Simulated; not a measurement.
# TiNH2 (sextet): PBE, r2SCAN, PBE0, B3LYP over vertical spin and charge gaps and displaced geometries, def2-SVP

How well do these functionals follow the top wave-function level for TiNH2 (sextet) over vertical spin and charge gaps and displaced geometries?

Computed with an electronic-structure code, Gaussian basis. Level: def2-SVP, all electrons in the functionals.

Plan: PBE, r2SCAN, PBE0, B3LYP, at charge 0, sextet; charge 0, quartet; charge 0, octet; charge 1, quintet; charge 1, septet; displaced geometry v1; displaced geometry v2.

34 further runs of the same task are left out: 15 for a known fault of the program, 9 that didn't finish, 10 set aside as unsound or not needed.

## 1. The geometry

The geometry is a PBE0/def2-TZVP stationary point (not a proven minimum).

4 atoms, charge 0, spin multiplicity 6.

Atoms are counted from 1 here; the program's logs count them from 0.

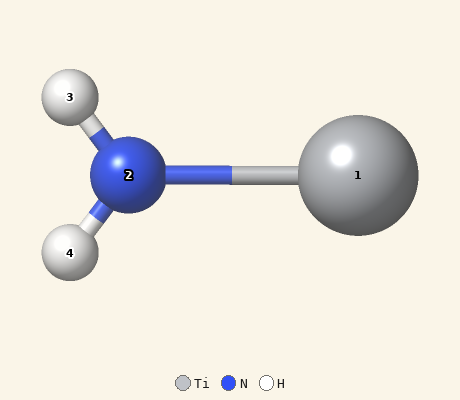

The structure; titanium light grey, nitrogen blue, hydrogen white; atoms are numbered from 1 in the order of the file.

No dispersion term is added. B3LYP takes the VWN-RPA correlation.

The geometry shown and the zero of energy belong to the point charge 0, sextet. The yardstick, UCCSD(T), and other wave-function levels (R restricted, U unrestricted, valence and pair active spaces) come from earlier runs.

## 2. PBE, charge 0, sextet

File in.yaml:

```yaml
crystal:
  periodic: [false, false, false]
  atoms:
    - {symbol: Ti, position_ang: [0.000000, 0.000000, -0.625607]}
    - {symbol: N, position_ang: [0.000000, 0.000000, 1.791593]}
    - {symbol: H, position_ang: [0.000000, 0.819700, 2.406693]}
    - {symbol: H, position_ang: [0.000000, -0.819700, 2.406693]}
basis:
  gaussian: {orbitals: def2-SVP}
magnetization: {spin_polarized: true, initial_magnetization: 5}
hamiltonian: {xc: {name: PBE}}
output: {orbitals: {seedname: orbitals}}
```

Command:

```
dft run in.yaml --threads 1 --pin off --events-out ev --progress --plain --max-ram 2393MiB
```

Log, cut to the lines that bear on the results:

```text
Functional definition: PBE
  name "PBE"
  cite "Perdew, Burke & Ernzerhof, Phys. Rev. Lett. 77, 3865 (1996) doi:10.1103/PhysRevLett.77.3865"
  parent pbe
[...]
668 factors; their error is unknown
[...]
mean field -24619.72529632 eV, -904.7582167904 hartree, gradient 5.9e-6 eV, S^2 8.752324; 12 other end points of the search recorded, 0 dependent functions left out
reference -24619.72535375 eV, -904.7582189012 hartree; 18, 13 occupied and 37, 42 virtual orbitals, 668 factors
Total energy: -24619.72535375 eV, -904.7582189012 hartree
```

It took 23 s on 1 thread of Arm Neoverse V2, shared host.

From the report: ⟨S²⟩ of the determinant 8.752 (pure sextet: 8.75).

## 3. PBE, charge 0, quartet

in.yaml: that of step 2 with these lines changed.

```diff
@@ -9,3 +9,3 @@
   gaussian: {orbitals: def2-SVP}
-magnetization: {spin_polarized: true, initial_magnetization: 5}
+magnetization: {spin_polarized: true, initial_magnetization: 3}
 hamiltonian: {xc: {name: PBE}}
```

Launched as before.

Log, cut to the lines that bear on the results:

```text
Functional definition: PBE
  name "PBE"
  cite "Perdew, Burke & Ernzerhof, Phys. Rev. Lett. 77, 3865 (1996) doi:10.1103/PhysRevLett.77.3865"
  parent pbe
[...]
668 factors; their error is unknown
[...]
mean field -24622.31090867 eV, -904.8532362919 hartree, gradient 4.7e-6 eV, S^2 3.842681; 7 other end points of the search recorded, 0 dependent functions left out
reference -24622.31096963 eV, -904.8532385322 hartree; 17, 14 occupied and 38, 41 virtual orbitals, 668 factors
Total energy: -24622.31096963 eV, -904.8532385322 hartree
```

Wall time 24 s (1 thread of Arm Neoverse V2, shared host).

From the report: ⟨S²⟩ of the determinant 3.843 (pure quartet: 3.75).

From charge 0, sextet: -59.6 kcal/mol.

## 4. PBE, charge 0, octet

in.yaml: that of step 3 with these lines changed.

```diff
@@ -9,3 +9,3 @@
   gaussian: {orbitals: def2-SVP}
-magnetization: {spin_polarized: true, initial_magnetization: 3}
+magnetization: {spin_polarized: true, initial_magnetization: 7}
 hamiltonian: {xc: {name: PBE}}
```

Same command.

Log, cut to the lines that bear on the results:

```text
Functional definition: PBE
  name "PBE"
  cite "Perdew, Burke & Ernzerhof, Phys. Rev. Lett. 77, 3865 (1996) doi:10.1103/PhysRevLett.77.3865"
  parent pbe
[...]
668 factors; their error is unknown
[...]
mean field -24610.88487045 eV, -904.4333371322 hartree, gradient 7.5e-6 eV, S^2 15.752032; 11 other end points of the search recorded, 0 dependent functions left out
reference -24610.88492733 eV, -904.4333392223 hartree; 19, 12 occupied and 36, 43 virtual orbitals, 668 factors
Total energy: -24610.88492733 eV, -904.4333392223 hartree
```

It took 20 s on 1 thread of Arm Neoverse V2, shared host.

From the report: ⟨S²⟩ of the determinant 15.752 (pure octet: 15.75).

From charge 0, sextet: +203.9 kcal/mol.

## 5. PBE, charge 1, quintet

in.yaml: that of step 4 with these lines changed.

```diff
@@ -9,3 +9,4 @@
   gaussian: {orbitals: def2-SVP}
-magnetization: {spin_polarized: true, initial_magnetization: 7}
+total_charge: 1
+magnetization: {spin_polarized: true, initial_magnetization: 4}
 hamiltonian: {xc: {name: PBE}}
```

Launched as before.

Log, cut to the lines that bear on the results:

```text
Functional definition: PBE
  name "PBE"
  cite "Perdew, Burke & Ernzerhof, Phys. Rev. Lett. 77, 3865 (1996) doi:10.1103/PhysRevLett.77.3865"
  parent pbe
[...]
668 factors; their error is unknown
[...]
mean field -24615.20751769 eV, -904.5921914883 hartree, gradient 8.6e-6 eV, S^2 6.002718; 29 other end points of the search recorded, 0 dependent functions left out
reference -24615.20756159 eV, -904.5921931016 hartree; 17, 13 occupied and 38, 42 virtual orbitals, 668 factors
Total energy: -24615.20756159 eV, -904.5921931016 hartree
```

Wall time 62 s (1 thread of Arm Neoverse V2, shared host).

From the report: ⟨S²⟩ of the determinant 6.003 (pure quintet: 6.00).

From charge 0, sextet: +104.2 kcal/mol.

## 6. PBE, charge 1, septet

in.yaml: that of step 5 with these lines changed.

```diff
@@ -10,3 +10,3 @@
 total_charge: 1
-magnetization: {spin_polarized: true, initial_magnetization: 4}
+magnetization: {spin_polarized: true, initial_magnetization: 6}
 hamiltonian: {xc: {name: PBE}}
```

Same command.

Log, cut to the lines that bear on the results:

```text
Functional definition: PBE
  name "PBE"
  cite "Perdew, Burke & Ernzerhof, Phys. Rev. Lett. 77, 3865 (1996) doi:10.1103/PhysRevLett.77.3865"
  parent pbe
[...]
668 factors; their error is unknown
[...]
mean field -24606.97942977 eV, -904.2898148343 hartree, gradient 5.6e-6 eV, S^2 12.002894; 10 other end points of the search recorded, 0 dependent functions left out
reference -24606.97948910 eV, -904.2898170146 hartree; 18, 12 occupied and 37, 43 virtual orbitals, 668 factors
Total energy: -24606.97948910 eV, -904.2898170146 hartree
```

It took 20 s on 1 thread of Arm Neoverse V2, shared host.

From the report: ⟨S²⟩ of the determinant 12.003 (pure septet: 12.00).

From charge 0, sextet: +293.9 kcal/mol.

## 7. PBE, displaced geometry v1

File in.yaml:

```yaml
crystal:
  periodic: [false, false, false]
  atoms:
    - {symbol: Ti, position_ang: [0.000317, 0.003168, -0.621935]}
    - {symbol: N, position_ang: [-0.000516, -0.012975, 1.784112]}
    - {symbol: H, position_ang: [0.047448, 0.866035, 2.356598]}
    - {symbol: H, position_ang: [-0.055329, -0.836179, 2.386401]}
basis:
  gaussian: {orbitals: def2-SVP}
magnetization: {spin_polarized: true, initial_magnetization: 5}
hamiltonian: {xc: {name: PBE}}
output: {orbitals: {seedname: orbitals}}
```

Launched as before.

Log, cut to the lines that bear on the results:

```text
Functional definition: PBE
  name "PBE"
  cite "Perdew, Burke & Ernzerhof, Phys. Rev. Lett. 77, 3865 (1996) doi:10.1103/PhysRevLett.77.3865"
  parent pbe
[...]
668 factors; their error is unknown
[...]
mean field -24619.71060373 eV, -904.7576768480 hartree, gradient 8.8e-6 eV, S^2 8.752353; 10 other end points of the search recorded, 0 dependent functions left out
reference -24619.71066125 eV, -904.7576789617 hartree; 18, 13 occupied and 37, 42 virtual orbitals, 668 factors
Total energy: -24619.71066125 eV, -904.7576789617 hartree
```

It took 40 s on 1 thread of Arm Neoverse V2, shared host.

From the report: ⟨S²⟩ of the determinant 8.752 (pure sextet: 8.75).

From charge 0, sextet: +0.3 kcal/mol.

## 8. PBE, displaced geometry v2

File in.yaml:

```yaml
crystal:
  periodic: [false, false, false]
  atoms:
    - {symbol: Ti, position_ang: [0.037619, -0.000205, -0.628543]}
    - {symbol: N, position_ang: [-0.127255, 0.008169, 1.800250]}
    - {symbol: H, position_ang: [-0.050634, 0.795445, 2.407170]}
    - {symbol: H, position_ang: [0.032474, -0.899225, 2.425384]}
basis:
  gaussian: {orbitals: def2-SVP}
magnetization: {spin_polarized: true, initial_magnetization: 5}
hamiltonian: {xc: {name: PBE}}
output: {orbitals: {seedname: orbitals}}
```

Launched as before.

Log, cut to the lines that bear on the results:

```text
Functional definition: PBE
  name "PBE"
  cite "Perdew, Burke & Ernzerhof, Phys. Rev. Lett. 77, 3865 (1996) doi:10.1103/PhysRevLett.77.3865"
  parent pbe
[...]
668 factors; their error is unknown
[...]
mean field -24619.61289546 eV, -904.7540861352 hartree, gradient 2.9e-6 eV, S^2 8.752296; 10 other end points of the search recorded, 0 dependent functions left out
reference -24619.61295308 eV, -904.7540882525 hartree; 18, 13 occupied and 37, 42 virtual orbitals, 668 factors
Total energy: -24619.61295308 eV, -904.7540882525 hartree
```

Wall time 32 s (1 thread of Arm Neoverse V2, shared host).

From the report: ⟨S²⟩ of the determinant 8.752 (pure sextet: 8.75).

From charge 0, sextet: +2.6 kcal/mol.

## 9. r2SCAN, charge 0, sextet

File in.yaml:

```yaml
crystal:
  periodic: [false, false, false]
  atoms:
    - {symbol: Ti, position_ang: [0.000000, 0.000000, -0.625607]}
    - {symbol: N, position_ang: [0.000000, 0.000000, 1.791593]}
    - {symbol: H, position_ang: [0.000000, 0.819700, 2.406693]}
    - {symbol: H, position_ang: [0.000000, -0.819700, 2.406693]}
basis:
  gaussian: {orbitals: def2-SVP}
magnetization: {spin_polarized: true, initial_magnetization: 5}
hamiltonian: {xc: {name: r2SCAN}}
output: {forces: true}
```

The command is unchanged.

Log:

```text
Functional definition: r2SCAN
  name "r2SCAN"
  cite "Furness, Kaplan, Ning, Perdew & Sun, J. Phys. Chem. Lett. 11, 8208 (2020) doi:10.1021/acs.jpclett.0c02405"
  cite "Furness, Kaplan, Ning, Perdew & Sun, J. Phys. Chem. Lett. 11, 9248 (2020) doi:10.1021/acs.jpclett.0c03077"
  parent r2scan
  parameter k0 = 0.174
  parameter k1 = 0.065
  parameter a1 = 4.9479
  exchange = r2scan_x(k0 = k0, k1 = k1, a1 = a1)
  correlation = r2scan_c
668 factors; their error is unknown
mean field evaluation 1: about -24611.8647 eV, gradient 4.1e1 eV
mean field evaluation 2: about -24566.3505 eV, gradient 6.8e1 eV
mean field evaluation 4: about -24626.1006 eV, gradient 9.1e0 eV
mean field evaluation 8: about -24626.4758 eV, gradient 1.1e-1 eV
mean field evaluation 16: about -24626.4405 eV, gradient 2.8e-4 eV
mean field evaluation 32: about -24626.4434 eV, gradient 5.2e-2 eV
mean field evaluation 64: about -24626.4405 eV, gradient 6.4e-6 eV
mean field evaluation 96: about -24626.3383 eV, gradient 2.1e0 eV
mean field evaluation 128: about -24626.3825 eV, gradient 1.9e-2 eV
mean field evaluation 160: about -24626.3040 eV, gradient 1.0e0 eV
mean field evaluation 192: about -24626.2559 eV, gradient 4.7e0 eV
mean field evaluation 224: about -24624.1723 eV, gradient 4.9e0 eV
mean field evaluation 256: about -24626.3850 eV, gradient 1.6e-1 eV
mean field evaluation 288: about -24626.4127 eV, gradient 7.1e-1 eV
mean field -24626.44539363 eV, -905.0051758115 hartree, gradient 6.0e-10 eV, S^2 8.754741; 18 other end points of the search recorded, 0 dependent functions left out
the calculation of the forces begins
reference -24626.44543182 eV, -905.0051772151 hartree; 18, 13 occupied and 37, 42 virtual orbitals, 668 factors
Total energy: -24626.44543182 eV, -905.0051772151 hartree
Atom 0 at     0.000000     0.000000    -0.625607 Å, force    -0.000000    -0.000000     0.053128 eV/Å
Atom 1 at     0.000000     0.000000     1.791593 Å, force     0.000000    -0.000000    -0.669678 eV/Å
Atom 2 at     0.000000     0.819700     2.406693 Å, force    -0.000000     0.233349     0.308275 eV/Å
Atom 3 at     0.000000    -0.819700     2.406693 Å, force    -0.000000    -0.233349     0.308275 eV/Å
Dipole moment:    -0.000000    -0.000000     0.912521 e Å
```

It took 2.5 min on 1 thread of Arm Neoverse V2, shared host.

From the report: ⟨S²⟩ of the determinant 8.755 (pure sextet: 8.75).

## 10. r2SCAN, charge 0, quartet

in.yaml: that of step 9 with these lines changed.

```diff
@@ -9,4 +9,3 @@
   gaussian: {orbitals: def2-SVP}
-magnetization: {spin_polarized: true, initial_magnetization: 5}
+magnetization: {spin_polarized: true, initial_magnetization: 3}
 hamiltonian: {xc: {name: r2SCAN}}
-output: {forces: true}
```

The command is unchanged.

Log, cut to the lines that bear on the results:

```text
Functional definition: r2SCAN
  name "r2SCAN"
  cite "Furness, Kaplan, Ning, Perdew & Sun, J. Phys. Chem. Lett. 11, 8208 (2020) doi:10.1021/acs.jpclett.0c02405"
  cite "Furness, Kaplan, Ning, Perdew & Sun, J. Phys. Chem. Lett. 11, 9248 (2020) doi:10.1021/acs.jpclett.0c03077"
  parent r2scan
[...]
668 factors; their error is unknown
[...]
mean field -24628.75373836 eV, -905.0900059159 hartree, gradient 6.5e-6 eV, S^2 3.857515; 12 other end points of the search recorded, 0 dependent functions left out
reference -24628.75376928 eV, -905.0900070522 hartree; 17, 14 occupied and 38, 41 virtual orbitals, 668 factors
Total energy: -24628.75376928 eV, -905.0900070522 hartree
```

It took 53 s on 1 thread of Arm Neoverse V2, shared host.

From the report: ⟨S²⟩ of the determinant 3.858 (pure quartet: 3.75).

From charge 0, sextet: -53.2 kcal/mol.

## 11. r2SCAN, charge 0, octet

in.yaml: that of step 10 with these lines changed.

```diff
@@ -9,3 +9,3 @@
   gaussian: {orbitals: def2-SVP}
-magnetization: {spin_polarized: true, initial_magnetization: 3}
+magnetization: {spin_polarized: true, initial_magnetization: 7}
 hamiltonian: {xc: {name: r2SCAN}}
```

The command is unchanged.

Log, cut to the lines that bear on the results:

```text
Functional definition: r2SCAN
  name "r2SCAN"
  cite "Furness, Kaplan, Ning, Perdew & Sun, J. Phys. Chem. Lett. 11, 8208 (2020) doi:10.1021/acs.jpclett.0c02405"
  cite "Furness, Kaplan, Ning, Perdew & Sun, J. Phys. Chem. Lett. 11, 9248 (2020) doi:10.1021/acs.jpclett.0c03077"
  parent r2scan
[...]
668 factors; their error is unknown
[...]
mean field -24617.65989612 eV, -904.6823147332 hartree, gradient 4.6e-6 eV, S^2 15.754606; 11 other end points of the search recorded, 0 dependent functions left out
reference -24617.65992709 eV, -904.6823158715 hartree; 19, 12 occupied and 36, 43 virtual orbitals, 668 factors
Total energy: -24617.65992709 eV, -904.6823158715 hartree
```

It took 41 s on 1 thread of Arm Neoverse V2, shared host.

From the report: ⟨S²⟩ of the determinant 15.755 (pure octet: 15.75).

From charge 0, sextet: +202.6 kcal/mol.

## 12. r2SCAN, charge 1, quintet

in.yaml: that of step 11 with these lines changed.

```diff
@@ -9,3 +9,4 @@
   gaussian: {orbitals: def2-SVP}
-magnetization: {spin_polarized: true, initial_magnetization: 7}
+total_charge: 1
+magnetization: {spin_polarized: true, initial_magnetization: 4}
 hamiltonian: {xc: {name: r2SCAN}}
```

Launched as before.

Log, cut to the lines that bear on the results:

```text
Functional definition: r2SCAN
  name "r2SCAN"
  cite "Furness, Kaplan, Ning, Perdew & Sun, J. Phys. Chem. Lett. 11, 8208 (2020) doi:10.1021/acs.jpclett.0c02405"
  cite "Furness, Kaplan, Ning, Perdew & Sun, J. Phys. Chem. Lett. 11, 9248 (2020) doi:10.1021/acs.jpclett.0c03077"
  parent r2scan
[...]
668 factors; their error is unknown
[...]
mean field -24621.98476088 eV, -904.8412505816 hartree, gradient 8.0e-6 eV, S^2 6.005137; 5 other end points of the search recorded, 0 dependent functions left out
reference -24621.98477352 eV, -904.8412510460 hartree; 17, 13 occupied and 38, 42 virtual orbitals, 668 factors
Total energy: -24621.98477352 eV, -904.8412510460 hartree
```

Run time: 75 s. Hardware: 1 thread of Arm Neoverse V2, shared host.

From the report: ⟨S²⟩ of the determinant 6.005 (pure quintet: 6.00).

From charge 0, sextet: +102.9 kcal/mol.

(Continued in part 2 of 3.)
